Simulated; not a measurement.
# CCl3NOSi: a short trajectory

Aim: follow CCl3NOSi for 20 steps with a Langevin thermostat (1000 K) and see how far bonds stretch and how energy moves between motion and potential.

Method: revPBE/6-31G* with D3(BJ) with three-body dispersion; program: unnamed code, Gaussian basis.

## 1. The relaxed structure

The geometry comes from an earlier relaxation with PBE0-D4 in a triple-zeta def2 set; it is a stationary point, not always the lowest conformer.

7 atoms, charge 0, spin multiplicity 1.

Atoms are counted from 1 here; the program's logs count them from 0.

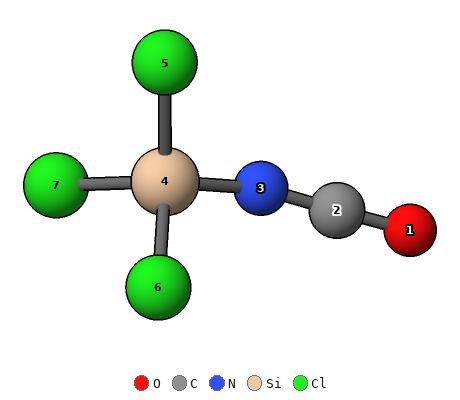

The geometry (oxygen red, carbon grey, nitrogen blue, silicon light orange, chlorine green); atoms are numbered from 1 in the order of the file.

## 2. Dynamics

The input, in.yaml:

```yaml
crystal:
  periodic: [false, false, false]
  atoms:
    - {symbol: O, position_ang: [0.553017, 2.450202, 1.713212]}
    - {symbol: C, position_ang: [0.243420, 1.592095, 0.999029]}
    - {symbol: N, position_ang: [-0.109124, 0.733532, 0.242330]}
    - {symbol: Si, position_ang: [-0.142061, -0.762896, -0.518104]}
    - {symbol: Cl, position_ang: [-1.621421, -1.887000, 0.278420]}
    - {symbol: Cl, position_ang: [1.629929, -1.710156, -0.272991]}
    - {symbol: Cl, position_ang: [-0.492562, -0.483778, -2.487594]}
basis:
  gaussian: {orbitals: "6-31G*"}
hamiltonian: {xc: {name: revPBE}, dispersion: d3bjatm}
md: {timestep: 2 fs, n_steps: 20, ensemble: nvt_langevin, temperature: 1000, initial_velocities: maxwell_boltzmann, friction: 0.01, seed: 658}
```

Started as:

```bash
dft run in.yaml --threads 4 --pin off --events-out ev --progress --plain --max-ram 10444MiB
```

Standard output, shortened:

```text
Functional definition: revPBE
  name "revPBE"
  cite "Zhang & Yang, Phys. Rev. Lett. 80, 890 (1998) doi:10.1103/PhysRevLett.80.890"
  cite "Perdew, Burke & Ernzerhof, Phys. Rev. Lett. 77, 3865 (1996) doi:10.1103/PhysRevLett.77.3865"
[...]
1349 factors; their error is unknown
[...]
mean field -50012.79006992 eV, -1837.9361351828 hartree, gradient 3.1e-5 eV, S^2 0.000000; 0 other end points of the search recorded, 0 dependent functions left out
[...]
reference -50012.79010815 eV, -1837.9361365877 hartree; 43, 43 occupied and 78, 78 virtual orbitals, 1349 factors
md step     0: t =     0.00 fs  T =   857.1 K  F+E_penalty+E_count = -50013.44446089 eV  E_kin = 0.775560 eV  (27 SCF iters)
[...]
md step     5: t =    10.00 fs  T =   771.0 K  F+E_penalty+E_count = -50013.24058600 eV  E_kin = 0.697586 eV  (31 SCF iters, 3 dispersion substeps)
[...]
md step    10: t =    20.00 fs  T =   826.2 K  F+E_penalty+E_count = -50013.10510535 eV  E_kin = 0.747521 eV  (31 SCF iters, 3 dispersion substeps)
[...]
md step    15: t =    30.00 fs  T =   776.6 K  F+E_penalty+E_count = -50013.07285758 eV  E_kin = 0.702660 eV  (32 SCF iters, 3 dispersion substeps)
[...]
md step    19: t =    38.00 fs  T =   688.6 K  F+E_penalty+E_count = -50013.22301954 eV  E_kin = 0.623048 eV  (30 SCF iters, 3 dispersion substeps)
[...]
md step    20: t =    40.00 fs  T =   623.3 K  F+E_penalty+E_count = -50013.14630218 eV  E_kin = 0.563992 eV  (29 SCF iters, 3 dispersion substeps)
Total energy: -50013.14633997 eV, -1837.9492278658 hartree
Atom 0 at     0.977353     2.087912     1.783220 Å, force     1.297212     2.055854     1.450098 eV/Å
Atom 1 at     0.486971     1.472326     0.928383 Å, force    -0.442644    -1.286544     0.304352 eV/Å
Atom 2 at    -0.102991     0.709621     0.210476 Å, force    -1.175396    -1.664707    -1.912722 eV/Å
Atom 3 at    -0.212310    -0.837797    -0.598355 Å, force    -0.676826     0.686431     2.382500 eV/Å
Atom 4 at    -1.942225    -1.882426     0.163088 Å, force     1.316077     0.696540    -0.673236 eV/Å
Atom 5 at     1.528536    -1.804757    -0.059487 Å, force    -0.206325    -0.273658    -0.317755 eV/Å
Atom 6 at    -0.397657    -0.336996    -2.516912 Å, force    -0.112099    -0.213916    -1.233236 eV/Å
Dipole moment:     0.043149    -0.035457    -0.219546 e Å
```

Run time: 16 s. Hardware: 4 threads of Intel Xeon 6975P-C, shared host.

## 3. Frames and traces

Step by step, with energies from the first frame:

```tsv
time (fs)	T (K)	potential (meV)	Si4–Cl5 (Å)
0.0	857	0.0	2.022
2.0	901	-8.0	2.025
4.0	878	88.0	2.026
6.0	757	183.1	2.028
8.0	805	223.9	2.026
10.0	771	203.9	2.022
12.0	859	164.4	2.019
14.0	846	195.2	2.020
16.0	771	310.1	2.024
18.0	775	392.3	2.033
20.0	826	339.4	2.046
22.0	945	202.3	2.065
24.0	860	152.3	2.085
26.0	923	225.9	2.106
28.0	839	336.0	2.127
30.0	777	371.6	2.143
32.0	924	317.4	2.155
34.0	867	237.3	2.164
36.0	772	201.3	2.166
38.0	689	221.4	2.163
40.0	623	298.2	2.160
```

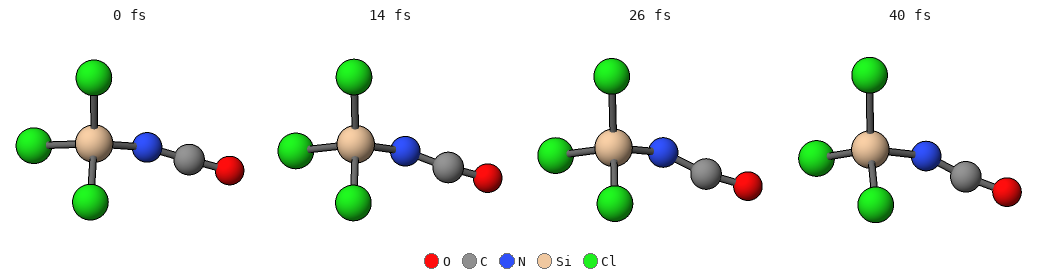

Four frames; sticks are those of the first frame.

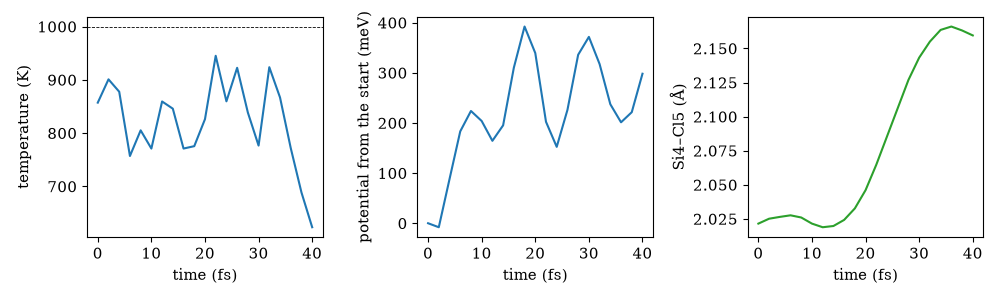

Temperature (the set value dashed), potential energy and the bond that swings most.

Positions (Å) and forces (eV/Å) at 40.0 fs:

```xyz
7

O     0.977    2.088    1.783    1.297    2.056    1.450
C     0.487    1.472    0.928   -0.443   -1.287    0.304
N    -0.103    0.710    0.210   -1.175   -1.665   -1.913
Si   -0.212   -0.838   -0.598   -0.677    0.686    2.382
Cl   -1.942   -1.882    0.163    1.316    0.697   -0.673
Cl    1.529   -1.805   -0.059   -0.206   -0.274   -0.318
Cl   -0.398   -0.337   -2.517   -0.112   -0.214   -1.233
```

## 4. What came out

| quantity | value |
| --- | --- |
| length | 20 steps of 2.0 fs |
| temperature, first and last frame | 857, 623 K |
| temperature, second half | mean 822 K, from 623 to 945 K |
| swing of the potential | 400 meV |
| range of Si4–Cl5 | 2.019 to 2.166 Å |

**Reading.** The temperature starts at 857 K and ranges from 623 to 945 K; in so small a system it swings widely. The first value differs from the one set because the log counts other degrees of freedom than the draw of velocities did. Si4–Cl5 swings most, by 0.15 Å; no bond breaks. A run of 40 fs gives no averages.
